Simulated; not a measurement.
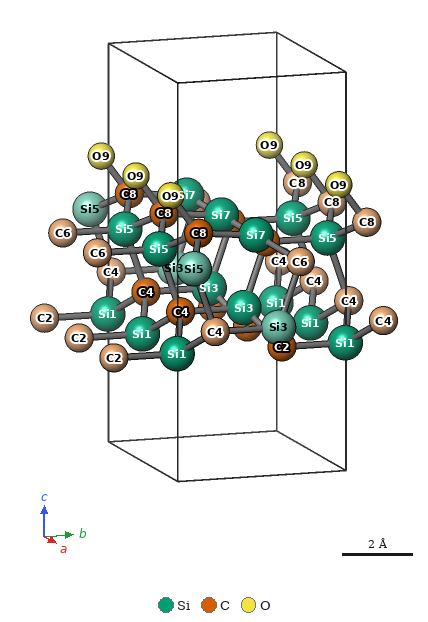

**Figure 1.** The starting structure (ball-and-stick view of the 2 × 1 repeat of the cell, with the vacuum cut short, seen slightly off an axis; neighbours outside the cell are drawn fainter; atoms are numbered from 1 in the order of the input). An atom can appear more than once, as a periodic image.

**Geometry relaxation, with input and output: Si4C4O (part 1 of 3)**

System: Si4C4O (slab, 9 atoms in the cell).
Method: DFT PBE, scalar-relativistic, plane waves, PAW, PAW set soft_1, spin-polarised.

The structure derives from an entry of the Crystallography Open Database. The input holds or restrains some coordinates. Forces given for the steps count only the free coordinates. Figures and captions count atoms from 1; the log counts them from 0 in places.

Input:
```yaml
crystal:
  lattice:
    - [3.0920147307, 0.0, 0.0]
    - [0.0, 5.073820934, 0.0]
    - [0.0, 0.0, 18.9686857406]
  atoms:
    - { symbol: Si, position: [0.0, 0.9954360513, 0.210873861] }
    - { symbol: C, position: [0.0, 0.6195639487, 0.210873861] }
    - { symbol: Si, position: [0.5, 0.4954360513, 0.2579297183] }
    - { symbol: C, position: [0.5, 0.1195639487, 0.2579297183] }
    - { symbol: Si, position: [0.5, 0.9936728425, 0.3565277208] }
    - { symbol: C, position: [0.5, 0.6250367734, 0.3569005386] }
    - { symbol: Si, position: [0.0, 0.4650509221, 0.3853429991] }
    - { symbol: C, position: [0.0, 0.1238202505, 0.3937376497] }
    - { symbol: O, position: [0.0, 0.9571535838, 0.4540712487], spin: 2.0 }
basis:
  ecutwfc: 420
kpoints:
  mp_grid: { grid: [9, 5, 1] }
hamiltonian:
  xc: pbe
  pseudopotentials: { kind: paw, paw: { folder: soft_1 } }
scf:
  occupations: { method: gaussian, width: 0.05 }
output:
  forces: true
  eigenvalues: true
  populations: true
  write_density: true
  write_potential: true
  elf: true
  volumetric_format: npy
magnetization:
  spin_polarized: true
relax:
  adjacent_minimum: "off"
  f_tol: 0.025
  max_steps: 16
  constraints: [{ sites: [0, 1, 2, 3, 4, 5, 6, 7] }, { sites: [8], fix: xy }]
efield:
  axis: 3
  dipole_correction: true
  ramp_width: 0.04
```

Command:
```bash
dft run input.yaml --threads 2 --pin off --max-ram 6144MiB --backend cpu --events-out ev --progress --plain --runs-dir out
```

The program's output:
```
Engine: dft, x86_64-unknown-linux-gnu
Pseudopotentials: kind: paw
Pseudopotential: Si, paw, valence charge 4, recommended cutoff 420 eV (normal), [file]
Pseudopotential: C, paw, valence charge 4, recommended cutoff 420 eV (normal), [file]
Pseudopotential: O, paw, valence charge 6, recommended cutoff 420 eV (normal), [file]
Functional definition: PBE
  parameter kappa = 0.804
  parameter beta = 0.06672455060314922
  exchange = pbe_x(kappa = kappa, mu = beta*pi^2/3)
  correlation = pbe_c(beta = beta)
Crystal: 9 atoms, lattice volume = 297.587 Å³
Basis set: ecut = 420 eV, 5805 PW (Γ), exchange–correlation on 48×72×256 points (8 copies of the dense FFT grid, shifted against one another)
Bands: 29, of which v1, the nominal top of the filled ones, is band 19 counted from 1 (18 counted from 0)
Symmetry: 2 space group operations
k-points: 15 of 45 (time reversal used)
Non-local potential: Si, projectors of the file, l = 0: 2, l = 1: 2, l = 2: 1
Non-local potential: C, projectors of the file, l = 0: 2, l = 1: 2, l = 2: 1
Non-local potential: O, projectors of the file, l = 0: 2, l = 1: 2, l = 2: 1
PAW form: soft (Blöchl's): semilocal exchange-correlation on the pseudo side does not see the compensation charge
PAW one-centre angular grid: Si, 110 points (default); XC on 64 Gauss nodes
PAW one-centre angular grid: C, 110 points (default); XC on 64 Gauss nodes
PAW one-centre angular grid: O, 110 points (default); XC on 64 Gauss nodes
Initial density: superposition of atomic densities (neutral atoms: chi_scale 0, normalization atom)
Starting moments: Σ|m| = 2 μB on 1 of 9 sites
Initial wavefunctions: pseudopotential atomic-orbital guess
Functional: x = pbe(κ = 0.804, μ = 0.2195149727645171), c = pbe(β = 0.06672455060314922)
SCF iter   1: F=—  HF=-4116.267425 eV  |F-HF|=—  |Δ(HF+E_count)|=         —  Δρ=6.26e-2 (↑4.39e-2 ↓6.26e-2)  dr2=3.20e1  dr2_m=2.66e0  M=0.000 μB ∫|m|=0.488 μB  β_m=0.30  ethr=3.10e-3  p=-0.000 e·Å  D=-1.03e-6 V/Å  ΔV_dip=0.00 eV  dr2_dipole=4.82e-1  V_vac-E_F(+/−)=7.37/7.37 eV  ⟨swp⟩=9.3  Hψ=6234  notcnv=0  defer=24
efield: sawtooth ramp at fractional position 0.8125 (placed from the atoms, in the widest stretch of the axis that holds none; the zero of the levels goes with the place), width 0.0400; the density the first Hamiltonian is built on has a dipole p = -0.000 e·Å; the dipole correction subtracts the counter field D = -1.03e-6 V/Å, which shifts the + side's vacuum level by +0.00 eV against the − side's; the planar-averaged density in the ramp window peaks in size at 5.1e-7 e/Å³
preconditioner: auto → Resta (q_TF=auto, 1.936 Å⁻¹)  ε∞=2.2  [insulator: Δε(μ)=1.115 eV  Ē_g=12.123 eV  σ=0.050 eV  W_gap=1.00  n_scr=28 (ndim 8)  ℏωp=13.1 eV  f_vac=0.582  D(μ)=0.00/eV (n_scr^D=0)  ε∞_Penn≈2.2  vacuum switching on, ρ_ref=1.1e-2 e/Å³]
spin=Collinear: Resta preconditioning applied to the charge; magnetization (m = ρ↑ − ρ↓) channel mixes plain (no charge-response kernel on spin).
SCF iter   2: F=—  HF=-4109.767965 eV  |F-HF|=—  |Δ(HF+E_count)|=    6.50e0  Δρ=2.88e-2 (↑2.88e-2 ↓1.94e-2)  dr2=1.74e1  dr2_m=2.94e-1  M=0.951 μB ∫|m|=1.183 μB  β_m=0.30  ethr=3.10e-3  p=-0.203 e·Å  D=-1.23e-1 V/Å  ΔV_dip=2.34 eV  dr2_dipole=4.62e0  V_vac-E_F(+/−)=7.55/5.21 eV  ⟨swp⟩=4.9  Hψ=2636  notcnv=0  defer=126  κ⁻¹=1.0e0(r=1)
preconditioner: auto → LDOS  [metal: Δε(μ)=0.027 eV  Ē_g=11.565 eV  σ=0.050 eV  W_gap=0.30  n_scr=28 (ndim 8)  ℏωp=13.3 eV  f_vac=0.586  D(μ)=5.66/eV (n_scr^D=28)]
spin=Collinear: LDOS preconditioning applied to the charge; magnetization (m = ρ↑ − ρ↓) channel mixes plain (no charge-response kernel on spin).
SCF iter   3: F=—  HF=-4109.618330 eV  |F-HF|=—  |Δ(HF+E_count)|=   1.50e-1  Δρ=2.83e-2 (↑2.24e-2 ↓2.83e-2)  dr2=5.75e0  dr2_m=8.64e-1  M=0.192 μB ∫|m|=0.521 μB  β_m=0.30  ethr=3.10e-3  p=-0.100 e·Å  D=-6.06e-2 V/Å  ΔV_dip=1.15 eV  dr2_dipole=2.74e-3  V_vac-E_F(+/−)=7.08/5.93 eV  ⟨swp⟩=3.6  Hψ=1657  notcnv=0  defer=113  κ⁻¹=4.2e-2(r=2)
SCF iter   4: F=—  HF=-4108.475675 eV  |F-HF|=—  |Δ(HF+E_count)|=    1.14e0  Δρ=1.56e-2 (↑1.56e-2 ↓6.42e-3)  dr2=2.45e0  dr2_m=1.96e-1  M=0.553 μB ∫|m|=0.758 μB  β_m=0.30  ethr=3.10e-3  p=-0.147 e·Å  D=-8.94e-2 V/Å  ΔV_dip=1.70 eV  dr2_dipole=6.73e-1  V_vac-E_F(+/−)=6.67/4.98 eV  ⟨swp⟩=3.7  Hψ=1887  notcnv=0  defer=122  κ⁻¹=1.8e-3(r=3)
SCF iter   5: F=—  HF=-4108.391784 eV  |F-HF|=—  |Δ(HF+E_count)|=   8.39e-2  Δρ=1.33e-2 (↑9.77e-3 ↓1.33e-2)  dr2=3.33e-1  dr2_m=3.27e-1  M=0.252 μB ∫|m|=0.456 μB  β_m=0.30  ethr=3.10e-3  p=-0.082 e·Å  D=-5.02e-2 V/Å  ΔV_dip=0.95 eV  dr2_dipole=4.79e-2  V_vac-E_F(+/−)=6.23/5.28 eV  ⟨swp⟩=2.7  Hψ=1241  notcnv=0  defer=134  κ⁻¹=4.7e-4(r=4)
SCF iter   6: F=—  HF=-4108.436992 eV  |F-HF|=—  |Δ(HF+E_count)|=   4.52e-2  Δρ=9.80e-3 (↑7.29e-3 ↓9.80e-3)  dr2=1.28e-1  dr2_m=1.91e-1  M=0.255 μB ∫|m|=0.420 μB  β_m=0.30  ethr=8.78e-4  p=-0.085 e·Å  D=-5.16e-2 V/Å  ΔV_dip=0.98 eV  dr2_dipole=3.66e-2  V_vac-E_F(+/−)=6.07/5.09 eV  ⟨swp⟩=2.5  Hψ=1294  notcnv=0  defer=135  κ⁻¹=2.9e-4(r=5)
SCF iter   7: F=—  HF=-4108.470332 eV  |F-HF|=—  |Δ(HF+E_count)|=   3.33e-2  Δρ=6.79e-3 (↑5.72e-3 ↓6.79e-3)  dr2=1.86e-2  dr2_m=1.05e-1  M=0.266 μB ∫|m|=0.405 μB  β_m=0.30  ethr=3.37e-4  p=-0.094 e·Å  D=-5.73e-2 V/Å  ΔV_dip=1.09 eV  dr2_dipole=4.47e-3  V_vac-E_F(+/−)=6.11/5.02 eV  ⟨swp⟩=2.2  Hψ=955  notcnv=0  defer=135  κ⁻¹=2.3e-5(r=6)
SCF iter   8: F=—  HF=-4108.490685 eV  |F-HF|=—  |Δ(HF+E_count)|=   2.04e-2  Δρ=5.91e-3 (↑4.46e-3 ↓5.91e-3)  dr2=2.63e-2  dr2_m=7.25e-2  M=0.239 μB ∫|m|=0.365 μB  β_m=0.30  ethr=4.90e-5  p=-0.096 e·Å  D=-5.86e-2 V/Å  ΔV_dip=1.11 eV  dr2_dipole=7.07e-3  V_vac-E_F(+/−)=6.10/4.99 eV  ⟨swp⟩=2.5  Hψ=1259  notcnv=0  defer=134  κ⁻¹=7.2e-6(r=7)
SCF iter   9: F=—  HF=-4108.503298 eV  |F-HF|=—  |Δ(HF+E_count)|=   1.26e-2  Δρ=4.78e-3 (↑3.48e-3 ↓4.78e-3)  dr2=2.04e-2  dr2_m=4.59e-2  M=0.229 μB ∫|m|=0.341 μB  β_m=0.74  ethr=4.90e-5  p=-0.099 e·Å  D=-6.05e-2 V/Å  ΔV_dip=1.15 eV  dr2_dipole=5.24e-3  V_vac-E_F(+/−)=6.12/4.97 eV  ⟨swp⟩=1.5  Hψ=883  notcnv=0  defer=131
Mixer restart at iter 9: flushing history
spin-set hold released at iteration 9 (site moments contracting): the magnetisation degrees of freedom join the quasi-Newton model from the next iteration; the mixer history was flushed
SCF iter  10: F=—  HF=-4108.517397 eV  |F-HF|=—  |Δ(HF+E_count)|=   1.41e-2  Δρ=3.18e-3 (↑1.30e-3 ↓3.18e-3)  dr2=4.13e-2  dr2_m=1.26e-2  M=0.208 μB ∫|m|=0.296 μB  β_m=0.49  ethr=4.90e-5  p=-0.100 e·Å  D=-6.11e-2 V/Å  ΔV_dip=1.16 eV  dr2_dipole=1.08e-2  V_vac-E_F(+/−)=6.13/4.97 eV  ⟨swp⟩=2.0  Hψ=1322  notcnv=0  defer=131
density mixer auto → msr1: a metal under ldos (density of states about μ 0.71 of a free-electron gas's, 28 screened modes)
SCF iter  11: F=—  HF=-4108.520669 eV  |F-HF|=—  |Δ(HF+E_count)|=   3.27e-3  Δρ=2.07e-3 (↑1.17e-3 ↓2.07e-3)  dr2=1.23e-2  dr2_m=6.81e-3  M=0.219 μB ∫|m|=0.292 μB  β_m=0.74  ethr=4.90e-5  p=-0.105 e·Å  D=-6.36e-2 V/Å  ΔV_dip=1.21 eV  dr2_dipole=3.43e-3  V_vac-E_F(+/−)=6.16/4.95 eV  ⟨swp⟩=1.7  Hψ=927  notcnv=0  defer=130
SCF iter  12: F=—  HF=-4108.527040 eV  |F-HF|=—  |Δ(HF+E_count)|=   6.37e-3  Δρ=1.42e-3 (↑1.42e-3 ↓2.62e-4)  dr2=9.68e-3  dr2_m=1.76e-3  M=0.206 μB ∫|m|=0.254 μB  β_m=0.87  ethr=3.23e-5  p=-0.112 e·Å  D=-6.82e-2 V/Å  ΔV_dip=1.29 eV  dr2_dipole=2.31e-3  V_vac-E_F(+/−)=6.19/4.90 eV  ⟨swp⟩=2.2  Hψ=1392  notcnv=0  defer=130
SCF iter  13: F=—  HF=-4108.527891 eV  |F-HF|=—  |Δ(HF+E_count)|=   8.51e-4  Δρ=1.20e-3 (↑1.20e-3 ↓2.26e-4)  dr2=7.06e-3  dr2_m=1.30e-3  M=0.208 μB ∫|m|=0.257 μB  β_m=0.94  ethr=2.55e-5  p=-0.112 e·Å  D=-6.80e-2 V/Å  ΔV_dip=1.29 eV  dr2_dipole=1.69e-3  V_vac-E_F(+/−)=6.19/4.90 eV  ⟨swp⟩=1.1  Hψ=902  notcnv=0  defer=130
SCF iter  14: F=—  HF=-4108.529597 eV  |F-HF|=—  |Δ(HF+E_count)|=   1.71e-3  Δρ=6.40e-4 (↑6.40e-4 ↓2.50e-4)  dr2=5.20e-3  dr2_m=1.52e-4  M=0.220 μB ∫|m|=0.279 μB  β_m=0.86  ethr=1.86e-5  p=-0.111 e·Å  D=-6.74e-2 V/Å  ΔV_dip=1.28 eV  dr2_dipole=1.37e-3  V_vac-E_F(+/−)=6.17/4.89 eV  ⟨swp⟩=2.3  Hψ=1356  notcnv=0  defer=129
SCF iter  15: F=—  HF=-4108.529478 eV  |F-HF|=—  |Δ(HF+E_count)|=   1.19e-4  Δρ=3.10e-4 (↑3.10e-4 ↓1.65e-4)  dr2=1.63e-3  dr2_m=3.64e-5  M=0.221 μB ∫|m|=0.289 μB  β_m=0.93  ethr=1.37e-5  p=-0.110 e·Å  D=-6.67e-2 V/Å  ΔV_dip=1.27 eV  dr2_dipole=4.65e-4  V_vac-E_F(+/−)=6.17/4.90 eV  ⟨swp⟩=1.0  Hψ=807  notcnv=0  defer=129
SCF iter  16: F=—  HF=-4108.529438 eV  |F-HF|=—  |Δ(HF+E_count)|=   3.97e-5  Δρ=1.40e-4 (↑1.40e-4 ↓8.84e-5)  dr2=2.92e-4  dr2_m=1.47e-5  M=0.222 μB ∫|m|=0.295 μB  β_m=0.96  ethr=4.28e-6  p=-0.109 e·Å  D=-6.60e-2 V/Å  ΔV_dip=1.25 eV  dr2_dipole=7.70e-5  V_vac-E_F(+/−)=6.17/4.91 eV  ⟨swp⟩=1.1  Hψ=758  notcnv=0  defer=129
SCF iter  17: F=—  HF=-4108.529444 eV  |F-HF|=—  |Δ(HF+E_count)|=   5.65e-6  Δρ=6.73e-5 (↑4.89e-5 ↓6.73e-5)  dr2=3.08e-5  dr2_m=5.24e-6  M=0.222 μB ∫|m|=0.301 μB  β_m=0.81  ethr=7.68e-7  p=-0.108 e·Å  D=-6.58e-2 V/Å  ΔV_dip=1.25 eV  dr2_dipole=1.82e-7  V_vac-E_F(+/−)=6.17/4.92 eV  ⟨swp⟩=2.2  Hψ=1257  notcnv=0  defer=129
SCF iter  18: F=—  HF=-4108.529453 eV  |F-HF|=—  |Δ(HF+E_count)|=   8.64e-6  Δρ=3.13e-5 (↑3.13e-5 ↓2.28e-5)  dr2=2.04e-6  dr2_m=1.79e-6  M=0.222 μB ∫|m|=0.303 μB  β_m=0.90  ethr=4.11e-8  p=-0.108 e·Å  D=-6.57e-2 V/Å  ΔV_dip=1.25 eV  dr2_dipole=8.57e-9  V_vac-E_F(+/−)=6.17/4.92 eV  ⟨swp⟩=27.6  Hψ=11463  notcnv=0
SCF iter  19: F=—  HF=-4108.529460 eV  |F-HF|=—  |Δ(HF+E_count)|=   7.56e-6  Δρ=1.61e-5 (↑1.35e-5 ↓1.61e-5)  dr2=2.03e-6  dr2_m=3.88e-7  M=0.222 μB ∫|m|=0.305 μB  β_m=0.79  ethr=5.38e-9  p=-0.108 e·Å  D=-6.57e-2 V/Å  ΔV_dip=1.25 eV  dr2_dipole=1.56e-7  V_vac-E_F(+/−)=6.17/4.92 eV  ⟨swp⟩=17.2  Hψ=8740  notcnv=0
SCF iter  20: F=—  HF=-4108.529461 eV  |F-HF|=—  |Δ(HF+E_count)|=   1.23e-6  Δρ=7.01e-6 (↑7.01e-6 ↓5.05e-6)  dr2=2.69e-7  dr2_m=7.22e-8  M=0.222 μB ∫|m|=0.307 μB  β_m=0.76  ethr=5.35e-9  p=-0.108 e·Å  D=-6.57e-2 V/Å  ΔV_dip=1.25 eV  dr2_dipole=6.03e-9  V_vac-E_F(+/−)=6.17/4.92 eV  ⟨swp⟩=17.5  Hψ=8280  notcnv=0
SCF iter  21: F=—  HF=-4108.529462 eV  |F-HF|=—  |Δ(HF+E_count)|=   1.78e-7  Δρ=2.19e-6 (↑1.79e-6 ↓2.19e-6)  dr2=3.20e-8  dr2_m=8.66e-9  M=0.222 μB ∫|m|=0.307 μB  β_m=0.75  ethr=7.08e-10  p=-0.108 e·Å  D=-6.57e-2 V/Å  ΔV_dip=1.25 eV  dr2_dipole=4.13e-9  V_vac-E_F(+/−)=6.17/4.92 eV  ⟨swp⟩=14.6  Hψ=7276  notcnv=0
SCF iter  22: F=-4108.529462 eV  HF=-4108.529462 eV  |F-HF|=2.23e-9  |Δ(HF+E_count)|=   1.81e-8  Δρ=8.54e-7 (↑8.54e-7 ↓7.39e-7)  dr2=1.95e-9  dr2_m=1.49e-9  M=0.222 μB ∫|m|=0.307 μB  ethr=8.42e-11  p=-0.108 e·Å  D=-6.57e-2 V/Å  ΔV_dip=1.25 eV  dr2_dipole=2.74e-11  V_vac-E_F(+/−)=6.17/4.92 eV  ⟨swp⟩=12.8  Hψ=6243  notcnv=0
SCF 1 converged in 22 iterations: F = -4108.529462 eV  dr2 = 1.95e-9
  greatest PAW one-centre occupation: 0.875 electrons in one spin orbital (limit 2), on the O atom at site 8 (counted from 0), in its partial waves of l = 0
relax step   1: F+E_penalty+E_count = -4108.52946157 eV  Δ(F+E_penalty+E_count) = +0.000e0 eV  max|allowed force component| = 2.218e-1 eV/Å  Δτ_max = 0.0000 Å  (22 SCF iters, dr2 threshold 1.56e-5 eV, accepted)
Initial density: handed on by an earlier stage of this run
Starting moments: Σ|m| = 2 μB on 1 of 9 sites; this step starts from the density that it was given
Initial wavefunctions: those handed on with the density
iter 1 solved again at ethr=1.07e-6 eV; its pass at ethr=3.10e-3 eV (dr2=4.05e-4 eV) is discarded
```

Cost: a run of the PBE relaxation behind this (9 atoms in its input) took 58 s (wall time) on 2 threads of Intel Xeon 6975P-C (Granite Rapids), with a peak memory of 0.65 GiB. The host was shared with other jobs. The program was a development build.
